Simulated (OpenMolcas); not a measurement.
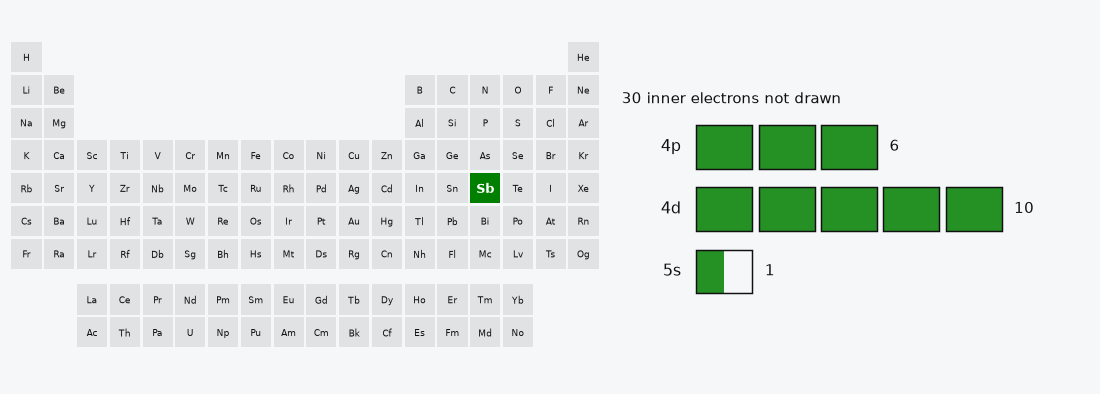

Figure 1. Left, the place of antimony in the periodic table; right, the outer shells of the leading configuration of the lowest level: a box for each of the 2l + 1 orbitals, shaded by the share of the shell that is filled, with the electron count at the right.

**Multiconfigurational calculation, with input and output: Sb⁴⁺**

Sb⁴⁺. Computed at this level: state-averaged SS-CASPT2, IPEA shift 0.4, sigma1 shift 0.1 hartree, closed shells 4d correlated, active space 1 electron in the shells 5s 5p, basis ANO-RCC-VDZP, DKH2 scalar Hamiltonian, spin-orbit coupling by RASSI with atomic mean-field integrals (OpenMolcas).

### Input
```
&GATEWAY
Coord
1

Sb 0.0 0.0 0.0
Basis=ANO-RCC-VDZP
Group=XYZ
NoMove
AngMom=0.0 0.0 0.0
AMFI
&SEWARD
&RASSCF
FileOrb=start.orb
Symmetry=1
Spin=2
nActEl=1 0 0
Inactive=14 9
Ras2=1 3
CIRoot=1 1 1
SDav=1
CIMx=300
Iter=120 100
PrWF=0.3
OrbListing=Nothing
MaxOrb=0
Atom
>>> COPY $Project.JobIph JOB001
&RASSCF
FileOrb=start.orb
Symmetry=2
Spin=2
nActEl=1 0 0
Inactive=14 9
Ras2=1 3
CIRoot=3 3 1
SDav=3
CIMx=300
Iter=120 100
PrWF=0.3
OrbListing=Nothing
MaxOrb=0
Atom
>>> COPY $Project.JobIph JOB002
&RASSI
NrOfJobIphs=2 1 3
1
1 2 3
IphNames
JOB001
JOB002
EJob
SpinOrbit
DIPRint=1.0
SOCoupling=1000.0
Subsets=2
MEES
Property=10
'ANGMOM' 1 'ANGMOM' 2 'ANGMOM' 3 'MLTPL  1' 1 'MLTPL  1' 2 'MLTPL  1' 3
'AMFI' 1 'AMFI' 2 'AMFI' 3 'MLTPL  2' 6
SOProperty=3
'ANGMOM' 1 'ANGMOM' 2 'ANGMOM' 3
>>> COPY JOB001 $Project.JobIph
&CASPT2
Multistate=1 1
Frozen=9 9
IPEA=0.4
Sig1=0.1
MaxIter=60
WThr=0.0 0.3 0.05
PrWF=0.5
NoMix
>>> COPY JOB002 $Project.JobIph
&CASPT2
Multistate=3 1 2 3
NoMult
Frozen=9 9
IPEA=0.4
Sig1=0.1
MaxIter=60
WThr=0.0 0.3 0.05
PrWF=0.5
NoMix
```

The file start.orb holds starting orbitals from an earlier step. A driver script formed the levels outside the program, from RASSI's spin-orbit matrix and the CASPT2 energies (for multi-state variants, the effective Hamiltonian), averaged over the components of each term or state. The log and the time are those of the CASPT2 step.

Run as:
```bash
OMP_NUM_THREADS=1 MOLCAS_MEM=2252 MOLCAS_PROJECT=a pymolcas a.inp > a.log  # once for each step of the input, in one work folder
```

### Output (extracts)
```
--- CASPT2 ---
Orbital specifications:
      -----------------------

      Symmetry species                           1   2
                                                ag  au
      Frozen orbitals                            9   9
      Inactive orbitals                          5   0
      Active orbitals                            1   3
      Secondary orbitals                         6  10
      Deleted orbitals                           0   0
      Number of basis functions                 21  22
Type of calculation                        SS-CASPT2
      Fock operator                              state-specific
      IPEA shift                                 0.40
      Real shift                                 0.00
      Imaginary shift                            0.00
      Sigma^1 regularizer                        0.10
      The input orbitals will be transformed to quasi-canonical
Reference energy:       -6473.1743804689
      E2 (Non-variational):      -0.2792987734
      Shift correction:           0.0000000011
      E2 (Variational):          -0.2792987723
      Total energy:           -6473.4536792412
      Residual norm:              0.0000006837
      Reference weight:           0.96020
      Contributions to the CASPT2 correlation energy
      Active & Virtual Only:         -0.0000000000
      One Inactive Excited:          -0.0345773213
      Two Inactive Excited:          -0.2447214521
::    CASPT2 Root  1     Total energy:  -6473.45367924
--- CASPT2 ---
Orbital specifications:
      -----------------------

      Symmetry species                           1   2
                                                ag  au
      Frozen orbitals                            9   9
      Inactive orbitals                          5   0
      Active orbitals                            1   3
      Secondary orbitals                         6  10
      Deleted orbitals                           0   0
      Number of basis functions                 21  22
Type of calculation                        SS-CASPT2
      Fock operator                              state-specific
      IPEA shift                                 0.40
      Real shift                                 0.00
      Imaginary shift                            0.00
      Sigma^1 regularizer                        0.10
      The input orbitals will be transformed to quasi-canonical
Reference energy:       -6472.7846907587
      E2 (Non-variational):      -0.2707687915
      Shift correction:          -0.0000000281
      E2 (Variational):          -0.2707688196
      Total energy:           -6473.0554595783
      Residual norm:              0.0000009972
      Reference weight:           0.96150
      Contributions to the CASPT2 correlation energy
      Active & Virtual Only:          0.0000000000
      One Inactive Excited:          -0.0265750241
      Two Inactive Excited:          -0.2441937673
Reference energy:       -6472.7846907587
      E2 (Non-variational):      -0.2707687915
      Shift correction:          -0.0000000281
      E2 (Variational):          -0.2707688196
      Total energy:           -6473.0554595783
      Residual norm:              0.0000009972
      Reference weight:           0.96150
      Contributions to the CASPT2 correlation energy
      Active & Virtual Only:          0.0000000000
      One Inactive Excited:          -0.0265750241
      Two Inactive Excited:          -0.2441937673
::    CASPT2 Root  1     Total energy:  -6473.05545958
::    CASPT2 Root  2     Total energy:  -6473.05545958
::    CASPT2 Root  3     Total energy:  -6473.05545958
```

### Spin-orbit levels, grouped by J and assigned

```tsv
Configuration	Level	E (eV)	LS purity (%)	Landé g
5s	²S₁/₂	0	100	2.002
5p	²P°₁/₂	10.20	100	0.666
5p	²P°₃/₂	11.15	100	1.334
```

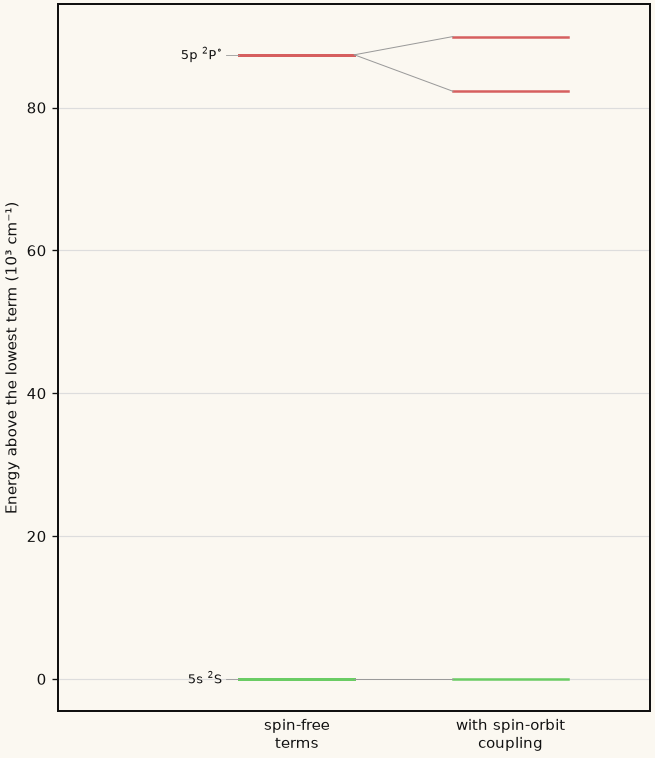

Figure 2. Terms of Sb⁴⁺ without and with spin-orbit coupling; the J values are left off. 5s ²S (at 0) gives the one level J = 1/2; 5p ²P° (at 87,400 cm⁻¹) splits over 7,670 cm⁻¹ into J = 1/2, 3/2 from the bottom up (normal). The ground level lies 0 below the lowest term.

### Summary

- outcome: converged
- lowest level: 5s ²S₁/₂
- first excited level: 5p ²P°₁/₂, 82,286 cm⁻¹ (measured: 81,566)
- energy of the lowest spin-free term: −6473.45368 hartree
- energy of the lowest spin-orbit level: −6473.45368 hartree
- CASPT2 correlation energy: −0.2793 hartree
- largest spread among components of a term: 0.0 cm⁻¹
- lowest reference weight: 0.960
- hardware: 1 thread of Arm Neoverse V1, 24 GiB of memory available, shared host
- wall time: 0.83 s

### Notes

To bear in mind: small basis contracted for the neutral atom, rough for a high charge.
